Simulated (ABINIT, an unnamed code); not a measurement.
# Quasiparticle gap of BeTe (F-43m) in ABINIT, part 2 of 3

How does a plane-wave GW calculation on BeTe (F-43m) run from the first input to the gap?

ABINIT 10.8.3; PBE and many-body steps on it, plane waves. Known limits of the many-body steps: not at the basis limit; exchange with frozen shells missing; no spin-orbit coupling.

So far. Step 2 (Ground state): The gap is indirect, with the least direct gap 1.63 eV higher.

## 3. Bands along the symmetry lines

Level of this step: DFT, PBE, plane waves, norm-conserving pseudopotentials (ABINIT).

Levels along a band path, at the cheap level, show where the edges lie and whether the meshes to come will hold them.

Contents of run.abi:

```
acell 3*1.0 Angstrom
rprim 
  -0.000000000000 2.831458787600 2.831458787600
  2.831458787600 0.000000000000 2.831458787600
  2.831458787600 2.831458787600 0.000000000000
ntypat 2
znucl 4 52
natom 2
typat 1 2
xred 
  0.000000000000 0.000000000000 0.000000000000
  0.750000000000 0.750000000000 0.750000000000
pp_dirpath "pseudos"
pseudos "Be.upf, Te.upf"
ecut 38
iscf -2
irdden 1
kptopt 0
nkpt 50
kpt 
  0.00000000 0.00000000 0.00000000
  -0.06250000 -0.06250000 0.00000000
  -0.12500000 -0.12500000 0.00000000
  -0.18750000 -0.18750000 0.00000000
  -0.25000000 -0.25000000 0.00000000
  -0.31250000 -0.31250000 0.00000000
  -0.37500000 -0.37500000 0.00000000
  -0.43750000 -0.43750000 0.00000000
  -0.50000000 -0.50000000 0.00000000
  -0.48437500 -0.48437500 0.03125000
  -0.46875000 -0.46875000 0.06250000
  -0.45312500 -0.45312500 0.09375000
  -0.43750000 -0.43750000 0.12500000
  -0.42187500 -0.42187500 0.15625000
  -0.40625000 -0.40625000 0.18750000
  -0.39062500 -0.39062500 0.21875000
  -0.37500000 -0.37500000 0.25000000
  -0.37500000 0.00000000 0.37500000
  -0.32812500 0.00000000 0.32812500
  -0.28125000 0.00000000 0.28125000
  -0.23437500 0.00000000 0.23437500
  -0.18750000 0.00000000 0.18750000
  -0.14062500 0.00000000 0.14062500
  -0.09375000 0.00000000 0.09375000
  -0.04687500 0.00000000 0.04687500
  0.00000000 0.00000000 0.00000000
  0.00000000 0.00000000 0.06250000
  0.00000000 0.00000000 0.12500000
  0.00000000 0.00000000 0.18750000
  0.00000000 0.00000000 0.25000000
  0.00000000 0.00000000 0.31250000
  0.00000000 0.00000000 0.37500000
  0.00000000 0.00000000 0.43750000
  -0.00000000 -0.00000000 0.50000000
  -0.06250000 -0.03125000 0.46875000
  -0.12500000 -0.06250000 0.43750000
  -0.18750000 -0.09375000 0.40625000
  -0.25000000 -0.12500000 0.37500000
  -0.31250000 -0.15625000 0.34375000
  -0.37500000 -0.18750000 0.31250000
  -0.43750000 -0.21875000 0.28125000
  -0.50000000 -0.25000000 0.25000000
  -0.50000000 -0.28125000 0.21875000
  -0.50000000 -0.31250000 0.18750000
  -0.50000000 -0.34375000 0.15625000
  -0.50000000 -0.37500000 0.12500000
  -0.50000000 -0.40625000 0.09375000
  -0.50000000 -0.43750000 0.06250000
  -0.50000000 -0.46875000 0.03125000
  -0.50000000 -0.50000000 0.00000000
istwfk *1
nband 17
nbdbuf 2
tolwfr 1e-08
nstep 40
prtwf 0
prtvol 0
indata_prefix "in"
outdata_prefix "out"
tmpdata_prefix "tmp"
```

The run is started by

```sh
$ OMP_NUM_THREADS=1 mpirun -n 8 abinit run.abi > log
```

Numbers of over 12 decimals in the logs are rounded to 6 here.

Output:

```text
.Version 10.8.3 of ABINIT. v10.8.2 released Aug 2026.

 Symmetries : space group F-4 3 m (#216); Bravais cF (face-center cubic)
[... echo of the input left out ...]
== DATASET  1 ==================================================================
-   mpi_nproc: 8, omp_nthreads: 1 (-1 if OMP is not activated)

--- !DatasetInfo
iteration_state: {dtset: 1, }
dimensions: {natom: 2, nkpt: 50, mband: 17, nsppol: 1, nspinor: 1, nspden: 1, mpw: 3479, }
cutoff_energies: {ecut:  38.0, pawecutdg:  -1.0, }
electrons: {nelect:   2.00000000E+01, charge:   0.00000000E+00, occopt:   1.00000000E+00, tsmear:   1.00000000E-02, }

 Real(R)+Recip(G) space primitive vectors, cartesian coordinates (Bohr,Bohr^-1):
 R(1)=  0.0000000  5.3506816  5.3506816  G(1)= -0.0934460  0.0934460  0.0934460
 R(2)=  5.3506816  0.0000000  5.3506816  G(2)=  0.0934460 -0.0934460  0.0934460
 R(3)=  5.3506816  5.3506816  0.0000000  G(3)=  0.0934460  0.0934460 -0.0934460
 Unit cell volume ucvol=  3.0637783E+02 bohr^3
 Angles (23,13,12)=  6.00000000E+01  6.00000000E+01  6.00000000E+01 degrees

 getcut: wavevector=  0.0000  0.0000  0.0000  ngfft=  45  45  45
         ecut(hartree)=     38.000   => boxcut(ratio)=   2.09542

--- Pseudopotential description ------------------------------------------------
- Be Generated using ONCVPSP code by D. R. Hamann
-  4.00000   4.00000  171031                  znucl, zion, pspdat
12 -101130 1 -1 1358                          pspcod,pspxc,lmax,lloc,mmax
     nproj     2     2     0
  pspatm : epsatm=    3.09777737
         --- l  ekb(1:nproj) -->
             0   -6.963791   -2.566656
             1   -2.597416   -0.573818
 pspatm: atomic psp has been read  and splines computed

- Te Generated using ONCVPSP code by D. R. Hamann
- 52.00000  16.00000  171031                  znucl, zion, pspdat
12 -101130 2 -1 1294                          pspcod,pspxc,lmax,lloc,mmax
     nproj     2     2     2
  pspatm : epsatm=   36.72599971
         --- l  ekb(1:nproj) -->
             0    6.377110    0.786674
[...]
pspatm: atomic psp has been read  and splines computed

--------------------------------------------------------------------------------

================================================================================
 prteigrs : about to open file out_EIG
 Non-SCF case, kpt    1 (  0.00000  0.00000  0.00000), residuals and eigenvalues=
  2.03E-09  9.50E-10  1.96E-09  3.43E-09  1.71E-09  5.57E-09  2.51E-09  2.07E-09
  4.27E-09  6.31E-09  2.36E-09  3.64E-09  7.85E-09  2.14E-09  8.84E-09  6.41E-06
  9.90E-05
 -3.5429E+00 -1.1862E+00 -1.1862E+00 -1.1862E+00 -1.1858E+00 -1.1858E+00
 -3.0187E-01  1.4612E-01  1.4612E-01  1.4612E-01  2.8053E-01  2.8053E-01
  2.8053E-01  2.8269E-01  4.5658E-01  5.2864E-01  5.2879E-01
 Non-SCF case, kpt    2 ( -0.06250 -0.06250  0.00000), residuals and eigenvalues=
[...]
Non-SCF case, kpt    3 ( -0.12500 -0.12500  0.00000), residuals and eigenvalues=
[...]
2.13E-05
[...]
3.1499E-01  3.2003E-01  4.4780E-01  4.8757E-01  5.3820E-01
[...]
Non-SCF case, kpt   49 ( -0.50000 -0.46875  0.03125), residuals and eigenvalues=
[...]
4.9862E-01  4.9884E-01  5.6886E-01  6.1205E-01  6.4311E-01
 Non-SCF case, kpt   50 ( -0.50000 -0.50000  0.00000), residuals and eigenvalues=
[...]
-3.5428E+00 -1.1863E+00 -1.1860E+00 -1.1860E+00 -1.1859E+00 -1.1857E+00
 -2.3676E-01 -3.8132E-02  5.1510E-02  5.1510E-02  2.2063E-01  2.4586E-01
  5.0179E-01  5.0179E-01  5.7165E-01  6.1962E-01  6.4925E-01

--- !ResultsGS
iteration_state: {dtset: 1, }
comment   : Summary of ground state results
lattice_vectors:
- [ -0.0000000,   5.3506816,   5.3506816, ]
- [  5.3506816,   0.0000000,   5.3506816, ]
- [  5.3506816,   5.3506816,   0.0000000, ]
lattice_lengths: [   7.56701,    7.56701,    7.56701, ]
lattice_angles: [ 60.000,  60.000,  60.000, ] # degrees, (23, 13, 12)
lattice_volume:   3.0637783E+02
convergence: {deltae:  0.000E+00, res2:  0.000E+00, residm:  9.950E-09, diffor:  0.000E+00, }
etotal    :  -1.18839809E+02
entropy   :   0.00000000E+00
fermie    :   1.46115151E-01
cartesian_stress_tensor: null
pressure_GPa: null
xred      :
- [  0.0000E+00,   0.0000E+00,   0.0000E+00, Be]
- [  7.5000E-01,   7.5000E-01,   7.5000E-01, Te]
cartesian_forces: null
force_length_stats: {min: null, max: null, mean: null, }

 Integrated electronic density in atomic spheres:
 ------------------------------------------------
 Atom  Sphere_radius  Integrated_density
[...]
================================================================================

 ----iterations are completed or convergence reached----

 Mean square residual over all n,k,spin=   42.814E-10; max=  99.498E-10
 reduced coordinates (array xred) for    2 atoms
       0.000000000000      0.000000000000      0.000000000000
       0.750000000000      0.750000000000      0.750000000000

 cartesian coordinates (angstrom) at end:
    1      0.000000     0.000000     0.000000
    2      4.247188     4.247188     4.247188
 length scales=  1.889726125908  1.889726125908  1.889726125908 bohr
              =  1.000000000000  1.000000000000  1.000000000000 angstroms
 prteigrs : about to open file out_EIG
 Eigenvalues (hartree) for nkpt=  50  k points:
 kpt#   1, nband= 17, wtk=  1.00000, kpt=  0.0000  0.0000  0.0000 (reduced coord)
[...]
kpt#   2, nband= 17, wtk=  1.00000, kpt= -0.0625 -0.0625  0.0000 (reduced coord)
[...]
kpt#   3, nband= 17, wtk=  1.00000, kpt= -0.1250 -0.1250  0.0000 (reduced coord)
[...]
kpt#  49, nband= 17, wtk=  1.00000, kpt= -0.5000 -0.4687  0.0313 (reduced coord)
[...]
0.64311
 kpt#  50, nband= 17, wtk=  1.00000, kpt= -0.5000 -0.5000  0.0000 (reduced coord)
  -3.54284   -1.18625   -1.18599   -1.18599   -1.18587   -1.18572   -0.23676   -0.03813
   0.05151    0.05151    0.22063    0.24586    0.50179    0.50179    0.57165    0.61962
   0.64925

== END DATASET(S) ==============================================================
================================================================================

 -outvars: echo values of variables after computation  --------
            nband          17
             nkpt          50
          spgroup         216
 [... the other variables as echoed above ...]

 Calculation completed.
```

Numbers from this step:

```yaml
gap: 2.028 eV
k_of_the_valence_top: 0, 0, 0
k_of_the_conduction_bottom: -0.5, -0.5, 0
least_direct_gap: 3.657 eV
```

The gap is 2.028 eV, as in the run before at this level.

Electronic bands along the path, in eV, zero at the top of the highest filled band:

```csv
point,band 7,band 8,band 9,band 10,band 11,band 12,band 13,band 14
Γ,-12.19,0.00,0.00,0.00,3.66,3.66,3.66,3.72
X,-10.42,-5.01,-2.57,-2.57,2.03,2.71,9.68,9.68
U,-10.44,-4.67,-3.78,-2.17,2.75,5.30,7.89,8.17
jump to K,-10.44,-4.67,-3.78,-2.17,2.75,5.30,7.89,8.17
Γ,-12.19,0.00,0.00,0.00,3.66,3.66,3.66,3.72
L,-10.89,-5.42,-1.10,-1.10,3.06,4.63,4.63,7.93
W,-10.39,-4.50,-3.60,-3.12,5.30,5.58,5.62,6.17
X,-10.42,-5.01,-2.57,-2.57,2.03,2.71,9.68,9.68
```

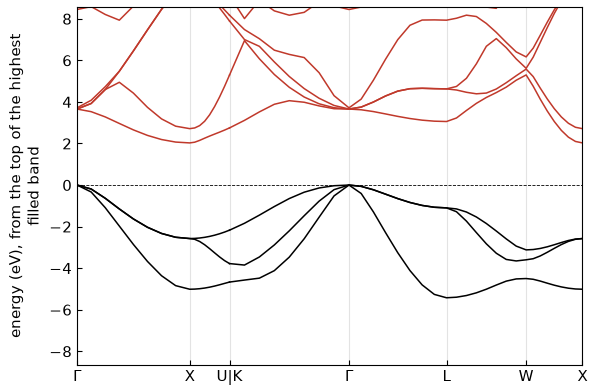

Electronic bands along the path; lines of filled and empty bands in two colours.

## 4. Empty states on the mesh, 6×6×6 mesh, 425 bands

The sums over transitions need many empty states on a uniform mesh; this step solves for them.

Contents of run.abi:

```
acell 3*1.0 Angstrom
rprim 
  -0.000000000000 2.831458787600 2.831458787600
  2.831458787600 0.000000000000 2.831458787600
  2.831458787600 2.831458787600 0.000000000000
ntypat 2
znucl 4 52
natom 2
typat 1 2
xred 
  0.000000000000 0.000000000000 0.000000000000
  0.750000000000 0.750000000000 0.750000000000
pp_dirpath "pseudos"
pseudos "Be.upf, Te.upf"
ecut 38
ngkpt 6 6 6
nshiftk 1
shiftk 0 0 0
kptopt 1
chksymbreak 0
irdden 1
istwfk *1
nband 425
prtvol 0
optdriver 6
gwr_task "HDIAGO"
paral_kgb 0
occopt 1
indata_prefix "in"
outdata_prefix "out"
tmpdata_prefix "tmp"
```

Output:

```text
[banner, memory and clock lines left out]
.Version 10.8.3 of ABINIT. v10.8.2 released Aug 2026.

 Symmetries : space group F-4 3 m (#216); Bravais cF (face-center cubic)
[... echo of the input left out ...]
== DATASET  1 ==================================================================
-   mpi_nproc: 8, omp_nthreads: 1 (-1 if OMP is not activated)

--- !DatasetInfo
iteration_state: {dtset: 1, }
dimensions: {natom: 2, nkpt: 16, mband: 425, nsppol: 1, nspinor: 1, nspden: 1, mpw: 3479, }
cutoff_energies: {ecut:  38.0, pawecutdg:  -1.0, }
electrons: {nelect:   2.00000000E+01, charge:   0.00000000E+00, occopt:   1.00000000E+00, tsmear:   1.00000000E-02, }

.Using double precision arithmetic; gwpc =  8

- Reading GS density from: in_DEN

--- Pseudopotential description ------------------------------------------------
- Be Generated using ONCVPSP code by D. R. Hamann
-  4.00000   4.00000  171031                  znucl, zion, pspdat
12 -101130 1 -1 1358                          pspcod,pspxc,lmax,lloc,mmax
     nproj     2     2     0
  pspatm : epsatm=    3.09777737
         --- l  ekb(1:nproj) -->
             0   -6.963791   -2.566656
             1   -2.597416   -0.573818
 pspatm: atomic psp has been read  and splines computed

- Te Generated using ONCVPSP code by D. R. Hamann
- 52.00000  16.00000  171031                  znucl, zion, pspdat
12 -101130 2 -1 1294                          pspcod,pspxc,lmax,lloc,mmax
     nproj     2     2     2
  pspatm : epsatm=   36.72599971
         --- l  ekb(1:nproj) -->
             0    6.377110    0.786674
             1    5.734664    1.068640
             2   -5.988876   -1.858037
 pspatm: atomic psp has been read  and splines computed

   7.96475542E+02                                ecore*ucvol(ha*bohr**3)

 Total charge density [el/Bohr^3]
)     Maximum=    4.6349E+00  at reduced coord.    0.0000    0.0000    0.0000
)     Minimum=    2.0312E-03  at reduced coord.    0.2444    0.2444    0.2444
   Integrated=    2.0000E+01

 === KS gaps after direct diagonalization ===
 Indirect band gap semiconductor
 Fundamental gap:     2.028 (eV)
   VBM:     3.976 (eV) at k: [ 0.0000E+00,  0.0000E+00,  0.0000E+00]
   CBM:     6.004 (eV) at k: [ 5.0000E-01,  5.0000E-01,  0.0000E+00]
 Direct gap:         3.658 (eV) at k: [ 0.0000E+00,  0.0000E+00,  0.0000E+00]

== END DATASET(S) ==============================================================

 -outvars: echo values of variables after computation  --------
           etotal      0.0000000000E+00
            nband         425
             nkpt          16
          spgroup         216
 [... the other variables as echoed above ...]

 Calculation completed.
```

Numbers from this step:

```yaml
gap: 2.028 eV
k_of_the_valence_top: 0, 0, 0
k_of_the_conduction_bottom: 0.5, 0.5, 0
least_direct_gap: 3.658 eV
k_points_computed: 16
lowest_point_of_the_top_converged_band_above_the_valence_top: 236.7247 eV
```

On this mesh the gap is 2.028 eV.

## 5. Screening, 6×6×6 mesh, 417 bands, screening to 326.5 eV

The RPA dielectric matrix is built and inverted for each q.

This step: RPA screening on PBE, plane waves, norm-conserving pseudopotentials.

Edit run.abi of step 4 so:

```diff
@@ -20,10 +20,11 @@
 chksymbreak 0
-irdden 1
 istwfk *1
-nband 425
-prtvol 0
-optdriver 6
-gwr_task "HDIAGO"
-paral_kgb 0
 occopt 1
+irdwfk 1
+optdriver 3
+nband 417
+ecuteps 12
+inclvkb 2
+awtr 1
+symchi 1
 indata_prefix "in"
```

Output:

```text
.Version 10.8.3 of ABINIT. v10.8.2 released Aug 2026.

 Symmetries : space group F-4 3 m (#216); Bravais cF (face-center cubic)
[... echo of the input left out ...]
== DATASET  1 ==================================================================
-   mpi_nproc: 8, omp_nthreads: 1 (-1 if OMP is not activated)

--- !DatasetInfo
iteration_state: {dtset: 1, }
dimensions: {natom: 2, nkpt: 16, mband: 417, nsppol: 1, nspinor: 1, nspden: 1, mpw: 3479, }
cutoff_energies: {ecut:  38.0, pawecutdg:  -1.0, }
electrons: {nelect:   2.00000000E+01, charge:   0.00000000E+00, occopt:   1.00000000E+00, tsmear:   1.00000000E-02, }

 SCREENING: Calculation of the susceptibility and dielectric matrices

 Based on a program developped by R.W. Godby, V. Olevano, G. Onida, and L. Reining.
 Incorporated in ABINIT by V. Olevano, G.-M. Rignanese, and M. Torrent.
.Using double precision arithmetic ; gwpc =  8

[... cell and pseudopotentials left out ...]
--------------------------------------------------------------------------------

 ==== K-mesh for the wavefunctions ====
 Number of points in the irreducible wedge :    16
[... list of points left out ...]
 Together with 24 symmetry operations and time-reversal symmetry
 yields   216 points in the full Brillouin Zone.

 ==== Q-mesh for the screening function ====
 Number of points in the irreducible wedge :    16
[... list of points left out ...]
 Together with 24 symmetry operations and time-reversal symmetry
 yields   216 points in the full Brillouin Zone.

 setmesh: FFT mesh size selected  =    36x   36x   36
          total number of points  =        46656

 vcoul_init : cutoff-mode = AUXILIARY_FUNCTION
 q-points for optical limit:   1
     1)      0.000010    0.000020    0.000030

- screening: taking advantage of time-reversal symmetry
- Maximum band index for partially occupied states nbvw = 10
- Remaining bands to be divided among processors   nbcw = 407
- Number of bands treated by each node ~50

 Number of electrons calculated from density =   20.0000; Expected =   20.0000
 average of density, n =  0.065279
 r_s =    1.5407
 omega_plasma =   24.6457 [eV]

 calculating chi0 at frequencies [eV] :
  1    0.000000E+00    0.000000E+00
  2    0.000000E+00    2.464574E+01

--------------------------------------------------------------------------------
  q-point number  1        q = ( 0.000000, 0.000000, 0.000000) [r.l.u.]
--------------------------------------------------------------------------------
[... chi0 elements left out ...]
 For q-point:  0.000010 0.000020 0.000030
  dielectric constant =   7.3029
  dielectric constant without local fields =   8.4117

  Average fulfillment of the sum rule on Im[epsilon] for q-point    1 :    148.63  [%]
[... wings left out ...]
  q-point number  2        q = ( 0.166667, 0.000000, 0.000000) [r.l.u.]
--------------------------------------------------------------------------------
[... chi0 elements left out ...]
  Average fulfillment of the sum rule on Im[epsilon] for q-point    2 :    176.94  [%]

 [... 14 further q-points ...]
```

This step gave:

* ε∞ with local fields, on this mesh, along the program's q direction: 7.303
* the same without local fields: 8.412
* plasma frequency: 24.65 eV
* plane waves in the screening matrix: 609

Local fields lower ε∞ by 13 %.

(Continued in part 3 of 3.)

[Paths, hosts, dates, memory and timing lines, banners, echoed tables and standing remarks are left out of the program output.]

[Logs are printed without paths, hosts, clocks, repeated set-up lines and the standing remarks that a program may print on its own settings, such as how far it seeks lower states.]

[Runs of the session that timed out or met a known fault of the program may be left out.]

[Hosts, paths, dates, database ids (printed as entryN), source tags and the programs' standing remarks are cut or masked in the printed files.]

[G0W0 gaps are taken among the corrected bands and points alone; a level outside them can change the order at an edge.]

[Where the unnamed code stands beside ABINIT at settings called matched, ABINIT's density can come from a denser mesh and the files from another edition; pairs whose starting gaps differed by over 0.03 eV were left out, so agreement reads better than it is.]
